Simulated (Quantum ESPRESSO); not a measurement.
# Bands by layer and vacuum level of bilayer T-CdCl2, part 3 of 4

Aim: the bands that angle-resolved photoemission would see on bilayer T-CdCl2, and the vacuum level. Spin–orbit coupling is left out of the bands unless a step names it.

Quantum ESPRESSO 7.5; DFT, PBEsol, plane waves, ultrasoft GBRV pseudopotentials, scalar-relativistic.

So far, gap on the k-mesh (eV): step 2 (the crystal that the slab is cut from) 3.25.

## Step 4: Self-consistent run

The self-consistent run comes first.

The input, scf.in:

```
&control
  calculation = 'scf'
  prefix = 'pes'
  outdir = './tmp'
  pseudo_dir = './pp'
  tprnfor = .true.
/
&system
  ibrav = 0
  nat = 6
  ntyp = 2
  ecutwfc = 40.0
  ecutrho = 200.0
  occupations = 'smearing'
  nbnd = 36
  smearing = 'fd'
  degauss = 0.00147
/
&electrons
  conv_thr = 3.6e-08
  mixing_beta = 0.3
  electron_maxstep = 120
  mixing_mode = 'local-TF'
/
ATOMIC_SPECIES
Cl 35.4500 cl_pbesol_v1.4.uspp.F.UPF
Cd 112.4140 cd_pbesol_v1.uspp.F.UPF
CELL_PARAMETERS angstrom
 3.850000200 0.000000000 0.000000000
 -1.925000100 3.334196430 0.000000000
 0.000000000 0.000000000 23.729999860
ATOMIC_POSITIONS crystal
Cl 0.000000000 0.000000000 0.682058220
Cd 0.333333330 0.666666670 0.622348190
Cl 0.666666670 0.333333330 0.563100760
Cl 0.333333330 0.666666670 0.436899240
Cd 0.666666670 0.333333330 0.377651810
Cl 0.000000000 0.000000000 0.317941780
K_POINTS automatic
12 12 1 0 0 0
```

Started as:

```
$ OMP_NUM_THREADS=1 mpirun -n 4 pw.x -nk 4 -in scf.in > scf.out
```

Log:

```text
[banner, memory and clock lines left out]
Program PWSCF v.7.5 starts

          URL

     Message from routine setup:
     using ibrav=0 with symmetry is DISCOURAGED, use correct ibrav instead

     G-vector sticks info

     bravais-lattice index     =            0
     lattice parameter (alat)  =       7.2754  a.u.
     unit-cell volume          =    2055.6363 (a.u.)^3
     number of atoms/cell      =            6
     number of atomic types    =            2
     number of electrons       =        52.00
     number of Kohn-Sham states=           36
     kinetic-energy cutoff     =      40.0000  Ry
     charge density cutoff     =     200.0000  Ry
     scf convergence threshold =      3.6E-08
     mixing beta               =       0.3000
     number of iterations used =            8  local-TF  mixing
     Exchange-correlation= SLA  PW   PSX  PSC
                           (   1   4  10   8   0   0   0)

     celldm(1)=   7.275446  celldm(2)=   0.000000  celldm(3)=   0.000000
     celldm(4)=   0.000000  celldm(5)=   0.000000  celldm(6)=   0.000000

     crystal axes: (cart. coord. in units of alat)
               a(1) = (   1.000000   0.000000   0.000000 )
               a(2) = (  -0.500000   0.866025   0.000000 )
               a(3) = (   0.000000   0.000000   6.163636 )

     reciprocal axes: (cart. coord. in units 2 pi/alat)
               b(1) = (  1.000000  0.577351 -0.000000 )
               b(2) = (  0.000000  1.154701  0.000000 )
               b(3) = (  0.000000 -0.000000  0.162242 )

     PseudoPot. # 1 for Cl read from file:
     ./pp/cl_pbesol_v1.4.uspp.F.UPF
     Pseudo is Ultrasoft + core correction, Zval =  7.0
     Generated by new atomic code, or converted to UPF format
     Using radial grid of  909 points,  6 beta functions with:
                l(1) =   0
                l(2) =   0
                l(3) =   1
                l(4) =   1
                l(5) =   2
                l(6) =   2
     Q(r) pseudized with  8 coefficients,  rinner =    1.300   1.300   1.300
                                                       1.300   1.300

     PseudoPot. # 2 for Cd read from file:
     ./pp/cd_pbesol_v1.uspp.F.UPF
     Pseudo is Ultrasoft + core correction, Zval = 12.0
     Generated by new atomic code, or converted to UPF format
     Using radial grid of  889 points,  6 beta functions with:
                l(1) =   0
                l(2) =   0
                l(3) =   1
                l(4) =   1
                l(5) =   2
                l(6) =   2
     Q(r) pseudized with  6 coefficients,  rinner =    1.000   1.000   1.000
                                                       1.000   1.000

     atomic species   valence    mass     pseudopotential
     Cl                7.00    35.45000     Cl( 1.00)
     Cd               12.00   112.41400     Cd( 1.00)

     12 Sym. Ops., with inversion, found

   Cartesian axes

     site n.     atom                  positions (alat units)
         1        Cl     tau(   1) = (   0.0000000   0.0000000   4.2039586  )
         2        Cd     tau(   2) = (  -0.0000000   0.5773500   3.8359277  )
         3        Cl     tau(   3) = (   0.5000000   0.2886750   3.4707481  )
         4        Cl     tau(   4) = (  -0.0000000   0.5773500   2.6928879  )
         5        Cd     tau(   5) = (   0.5000000   0.2886750   2.3277083  )
         6        Cl     tau(   6) = (   0.0000000   0.0000000   1.9596774  )

     number of k points=    19  Fermi-Dirac smearing, width (Ry)=  0.0015
                       cart. coord. in units 2pi/alat
        k(    1) = (   0.0000000   0.0000000   0.0000000), wk =   0.0138889
        k(    2) = (   0.0000000   0.0962251   0.0000000), wk =   0.0833333
        k(    3) = (   0.0000000   0.1924502   0.0000000), wk =   0.0833333
        k(    4) = (   0.0000000   0.2886753   0.0000000), wk =   0.0833333
        k(    5) = (   0.0000000   0.3849004   0.0000000), wk =   0.0833333
        k(    6) = (   0.0000000   0.4811254   0.0000000), wk =   0.0833333
        k(    7) = (   0.0000000  -0.5773505   0.0000000), wk =   0.0416667
        k(    8) = (   0.0833333   0.1443376   0.0000000), wk =   0.0833333
        k(    9) = (   0.0833333   0.2405627   0.0000000), wk =   0.1666667
        k(   10) = (   0.0833333   0.3367878   0.0000000), wk =   0.1666667
        k(   11) = (   0.0833333   0.4330129   0.0000000), wk =   0.1666667
        k(   12) = (   0.0833333   0.5292380   0.0000000), wk =   0.1666667
        k(   13) = (   0.1666667   0.2886753   0.0000000), wk =   0.0833333
        k(   14) = (   0.1666667   0.3849004   0.0000000), wk =   0.1666667
        k(   15) = (   0.1666667   0.4811254   0.0000000), wk =   0.1666667
        k(   16) = (   0.1666667   0.5773505   0.0000000), wk =   0.0833333
        k(   17) = (   0.2500000   0.4330129   0.0000000), wk =   0.0833333
        k(   18) = (   0.2500000   0.5292380   0.0000000), wk =   0.1666667
        k(   19) = (   0.3333333   0.5773505   0.0000000), wk =   0.0277778

     Dense  grid:    98349 G-vectors     FFT dimensions: (  36,  36, 216)

     Smooth grid:    70423 G-vectors     FFT dimensions: (  30,  30, 192)

     Check: negative core charge=   -0.000001

     Initial potential from superposition of free atoms

     starting charge      50.9999, renormalised to      52.0000

     negative rho (up, down):  1.090E-01 0.000E+00
     Starting wfcs are   34 randomized atomic wfcs +    2 random wfcs

     per-process dynamical memory:   102.0 Mb

     Self-consistent Calculation

     iteration #  1     ecut=    40.00 Ry     beta= 0.30
     Davidson diagonalization with overlap
     ethr =  1.00E-02,  avg # of iterations =  6.3

     Threshold (ethr) on eigenvalues was too large:
     Diagonalizing with lowered threshold

     Davidson diagonalization with overlap
     ethr =  1.43E-04,  avg # of iterations =  8.3

     negative rho (up, down):  1.081E-01 0.000E+00

     total energy              =    -362.27225527 Ry
     estimated scf accuracy    <       0.07783150 Ry

     iteration #  2     ecut=    40.00 Ry     beta= 0.30
     Davidson diagonalization with overlap
     ethr =  1.50E-04,  avg # of iterations =  1.0

     negative rho (up, down):  1.059E-01 0.000E+00

     total energy              =    -362.25103895 Ry
     estimated scf accuracy    <       0.04908113 Ry

     iteration #  3     ecut=    40.00 Ry     beta= 0.30
     Davidson diagonalization with overlap
     ethr =  9.44E-05,  avg # of iterations =  2.0

     negative rho (up, down):  1.061E-01 0.000E+00

     total energy              =    -362.25838449 Ry
[...]
total energy              =    -362.25814369 Ry
     estimated scf accuracy    <       0.00008515 Ry

     iteration #  7     ecut=    40.00 Ry     beta= 0.30
     Davidson diagonalization with overlap
     ethr =  1.64E-07,  avg # of iterations =  2.0

     negative rho (up, down):  1.083E-01 0.000E+00

     total energy              =    -362.25815035 Ry
     estimated scf accuracy    <       0.00003153 Ry

     iteration #  8     ecut=    40.00 Ry     beta= 0.30
     Davidson diagonalization with overlap
     ethr =  6.06E-08,  avg # of iterations =  2.0

     negative rho (up, down):  1.063E-01 0.000E+00

     total energy              =    -362.25812144 Ry
     estimated scf accuracy    <       0.00002627 Ry

     iteration #  9     ecut=    40.00 Ry     beta= 0.30
     Davidson diagonalization with overlap
     ethr =  5.05E-08,  avg # of iterations =  7.1

     negative rho (up, down):  1.058E-01 0.000E+00

     total energy              =    -362.25812525 Ry
     estimated scf accuracy    <       0.00001267 Ry

     iteration # 10     ecut=    40.00 Ry     beta= 0.30
     Davidson diagonalization with overlap
     ethr =  2.44E-08,  avg # of iterations =  2.1

     negative rho (up, down):  1.057E-01 0.000E+00

     total energy              =    -362.25812277 Ry
     estimated scf accuracy    <       0.00000572 Ry

     iteration # 11     ecut=    40.00 Ry     beta= 0.30
     Davidson diagonalization with overlap
     ethr =  1.10E-08,  avg # of iterations =  2.0

     negative rho (up, down):  1.057E-01 0.000E+00

     total energy              =    -362.25812415 Ry
     estimated scf accuracy    <       0.00000050 Ry

     iteration # 12     ecut=    40.00 Ry     beta= 0.30
     Davidson diagonalization with overlap
     ethr =  9.54E-10,  avg # of iterations =  4.0

     negative rho (up, down):  1.057E-01 0.000E+00

     total energy              =    -362.25812428 Ry
     estimated scf accuracy    <       0.00000007 Ry

     iteration # 13     ecut=    40.00 Ry     beta= 0.30
     Davidson diagonalization with overlap
     ethr =  1.35E-10,  avg # of iterations =  4.1

     negative rho (up, down):  1.057E-01 0.000E+00

     total energy              =    -362.25812424 Ry
     estimated scf accuracy    <       0.00000004 Ry

     iteration # 14     ecut=    40.00 Ry     beta= 0.30
     Davidson diagonalization with overlap
     ethr =  8.06E-11,  avg # of iterations =  2.0

     negative rho (up, down):  1.057E-01 0.000E+00

     End of self-consistent calculation

          k = 0.0000 0.0000 0.0000 (  8833 PWs)   bands (ev):

   -16.3014 -16.2158 -15.6933 -15.6043  -9.0585  -9.0585  -9.0566  -9.0566
    -8.8627  -8.8300  -8.5971  -8.5971  -8.5969  -8.5969  -5.4361  -5.1543
    -3.5581  -3.3138  -3.3138  -3.2506  -3.2506  -3.0128  -2.6815  -2.6815
    -2.6312  -2.6312   1.0870   1.6297   3.4307   3.4592   4.7722   5.0711
     5.8142   6.3850   6.3850   6.5350

          k = 0.0000 0.0962 0.0000 (  8823 PWs)   bands (ev):

   -16.2706 -16.1865 -15.6903 -15.6048  -9.0438  -9.0417  -9.0370  -9.0346
    -8.8432  -8.8125  -8.6048  -8.6046  -8.5988  -8.5984  -5.4428  -5.2071
    -3.5986  -3.4598  -3.3775  -3.3726  -3.3050  -2.9930  -2.8232  -2.7760
    -2.6937  -2.6367   1.3097   1.7809   3.6702   3.7045   4.8529   5.1260
     5.7905   6.1466   6.2961   6.5016

          k = 0.0000 0.1925 0.0000 (  8795 PWs)   bands (ev):

   -16.1843 -16.1046 -15.6823 -15.6069  -9.0071  -9.0046  -8.9815  -8.9680
    -8.7890  -8.7643  -8.6252  -8.6247  -8.5980  -8.5974  -5.4754  -5.3654
    -3.9710  -3.7979  -3.5362  -3.4599  -3.3761  -3.2545  -3.1450  -2.8382
    -2.7179  -2.6453   1.8118   2.1068   4.1643   4.2820   5.0550   5.2571
     5.5301   5.9831   6.2551   6.7953

          k = 0.0000 0.2887 0.0000 (  8791 PWs)   bands (ev):

   -16.0596 -15.9876 -15.6722 -15.6123  -8.9689  -8.9660  -8.9088  -8.8863
    -8.7068  -8.6904  -8.6481  -8.6428  -8.5800  -8.5794  -5.6006  -5.5625
    -4.4611  -4.2531  -3.7622  -3.7081  -3.6785  -3.4502  -3.2092  -2.7778
    -2.7387  -2.6484   2.2468   2.3318   4.2585   4.6283   5.4857   5.6361
     5.8078   6.1954   6.5694   7.1018

          k = 0.0000 0.3849 0.0000 (  8755 PWs)   bands (ev):

[...]
6.4459   6.6623   6.9706   7.1190

          k = 0.0000 0.4811 0.0000 (  8766 PWs)   bands (ev):

[...]
6.9859   7.0142   7.0479   7.1429

          k = 0.0000-0.5774 0.0000 (  8792 PWs)   bands (ev):

[...]
6.8685   7.0109   7.0994   7.3298

          k = 0.0833 0.1443 0.0000 (  8809 PWs)   bands (ev):

[...]
5.5559   6.0339   6.1423   6.7067

          k = 0.0833 0.2406 0.0000 (  8791 PWs)   bands (ev):

[...]
5.5677   6.0152   6.3432   6.9224

          k = 0.0833 0.3368 0.0000 (  8781 PWs)   bands (ev):

[...]
6.0928   6.4118   6.5621   7.0552

          k = 0.0833 0.4330 0.0000 (  8770 PWs)   bands (ev):

[...]
6.5369   6.8500   6.9264   7.0080

          k = 0.0833 0.5292 0.0000 (  8781 PWs)   bands (ev):

[...]
6.8940   7.0245   7.1012   7.1747

          k = 0.1667 0.2887 0.0000 (  8787 PWs)   bands (ev):

[...]
5.9613   6.1777   6.4809   6.9665

          k = 0.1667 0.3849 0.0000 (  8788 PWs)   bands (ev):

[...]
6.4613   6.5822   6.7293   7.0641

          k = 0.1667 0.4811 0.0000 (  8781 PWs)   bands (ev):

[...]
6.6114   6.9869   7.1427   7.1824

          k = 0.1667 0.5774 0.0000 (  8772 PWs)   bands (ev):

[...]
6.6077   7.0924   7.2002   7.3698

          k = 0.2500 0.4330 0.0000 (  8757 PWs)   bands (ev):

[...]
6.7460   6.7817   7.1377   7.3045

          k = 0.2500 0.5292 0.0000 (  8752 PWs)   bands (ev):

   -15.7223 -15.6940 -15.6464 -15.6445  -8.8342  -8.8260  -8.7586  -8.7549
    -8.6156  -8.5997  -8.5715  -8.5659  -8.5215  -8.5126  -6.0179  -5.9445
    -5.0074  -4.8859  -4.6606  -4.6300  -4.2972  -4.0969  -3.0779  -2.9532
    -2.8529  -2.7600   2.6453   2.7394   5.4445   5.6238   5.9475   6.2484
     6.7671   7.0534   7.3229   7.5378

          k = 0.3333 0.5774 0.0000 (  8757 PWs)   bands (ev):

   -15.6947 -15.6947 -15.6404 -15.6404  -8.7748  -8.7636  -8.7609  -8.7609
    -8.5888  -8.5888  -8.5879  -8.5877  -8.5469  -8.5469  -5.9986  -5.9986
    -4.8425  -4.7830  -4.7830  -4.6881  -4.3905  -4.3904  -2.9909  -2.9208
    -2.9208  -2.8352   2.7601   2.7601   5.6863   5.8696   5.8696   6.1338
     7.0114   7.0116   7.2698   7.7019

     the Fermi energy is    -1.2493 ev

!    total energy              =    -362.25812424 Ry
     estimated scf accuracy    <       0.00000001 Ry
     smearing contrib. (-TS)   =       0.00000000 Ry
     internal energy E=F+TS    =    -362.25812424 Ry

     The total energy is F=E-TS. E is the sum of the following terms:
     one-electron contribution =   -1757.61838123 Ry
     hartree contribution      =     901.24297593 Ry
     xc contribution           =    -115.56763339 Ry
     ewald contribution        =     609.68491446 Ry

     convergence has been achieved in  14 iterations

     negative rho (up, down):  1.057E-01 0.000E+00

     Forces acting on atoms (cartesian axes, Ry/au):

     atom    1 type  1   force =     0.00000000   -0.00000000    0.00050229
     atom    2 type  2   force =    -0.00000000    0.00000000    0.00153799
     atom    3 type  1   force =     0.00000000   -0.00000000   -0.00038496
     atom    4 type  1   force =    -0.00000000    0.00000000    0.00038496
     atom    5 type  2   force =     0.00000000    0.00000000   -0.00153799
     atom    6 type  1   force =     0.00000000   -0.00000000   -0.00050229

     Total force =     0.002352     Total SCF correction =     0.000439
     SCF correction compared to forces is large: reduce conv_thr to get better values

     XML data file, charge density, pseudopotentials, collected wavefunctions

                                        0.00s GPU  (     355 calls)
```

It took 28 s on 4 MPI ranks of AMD EPYC 9R45, shared host; 1.8 min of CPU time.

Numbers from this step:

| Item | Value |
| --- | --- |
| free energy | -4928.7729 eV |
| Fermi energy | -1.249 eV |

## Step 5: Planar potential and vacuum level

pp.x writes the bare plus Hartree potential and average.x takes its planar mean, whose flat part in the vacuum is the vacuum level.

The input, pp.in:

```
&inputpp
  prefix = 'pes'
  outdir = './tmp'
  filplot = 'v.dat'
  plot_num = 11
/
```

The input, average.in:

```
1
v.dat
1.0
400
3
3.779
```

Started as:

```
$ OMP_NUM_THREADS=1 pp.x -in pp.in > pp.out
$ OMP_NUM_THREADS=1 average.x < average.in > average.out
```

Log:

```text
[banner, memory and clock lines left out]
Program POST-PROC v.7.5 starts

          URL

     ./tmp/pes.save/

     IMPORTANT: XC functional enforced from input :
     Exchange-correlation= PBESOL
                           (   1   4  10   8   0   0   0)
     Any further DFT definition will be discarded
     Please, verify this is what you really want

     G-vector sticks info

     Check: negative core charge=   -0.000001

     negative rho (up, down):  1.057E-01 0.000E+00

     Calling punch_plot, plot_num =  11
     Writing data to file  v.dat
     Message from routine chdens:
     namelist plot not found or invalid, exiting
```

The job ended after 3.1 s (1 MPI rank).

This step gave:

* ionisation potential, upper face: 7.940 eV
* upper vacuum level less the lowest empty level (Kohn–Sham affinity): 4.222 eV
* ionisation potential, lower face: 7.940 eV

The planar mean, electrostatic potential oscillates, so the rows of the table below give means over windows of 2 Å about each position, cut where the curve ends. Its maxima inside the range that stand out by 2 % of the span (Å: eV): 8.2: -1.43, 9.7: -1.59, 11.9: 7.49, 14.0: -1.59, 15.5: -1.43. Its minima: 7.6: -7.47, 9.0: -4.64, 10.3: -7.54, 13.4: -7.54, 14.8: -4.64, 16.1: -7.47.

From the valence-band maximum. The planar mean, electrostatic potential by z; means over each step:

```csv
z (Å),"planar mean, electrostatic potential (eV)"
0,7.94
2,7.94
4,7.94
6,7.09
8,-3.66
10,-3.41
12,5.75
14,-4.16
16,-2.49
18,7.60
20,7.94
22,7.94
```

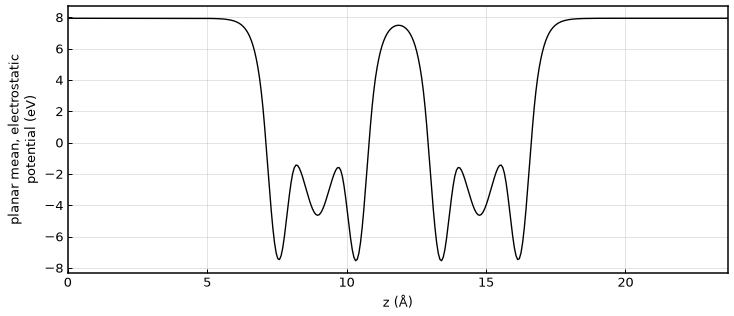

Planar mean, electrostatic potential, plotted against z.

[end of part 3 of 4]

[Logs are printed without paths, hosts, clocks, repeated set-up lines and the standing remarks that a program may print on its own settings, such as how far it seeks lower states.]

[Hosts, paths, dates, database ids (printed as entryN), source tags and the programs' standing remarks are cut or masked in the printed files.]

[Maps of the electrostatic potential energy from the unnamed code leave out the sawtooth potential of an applied field or a dipole correction, so their vacuum need not be flat; work functions include it.]
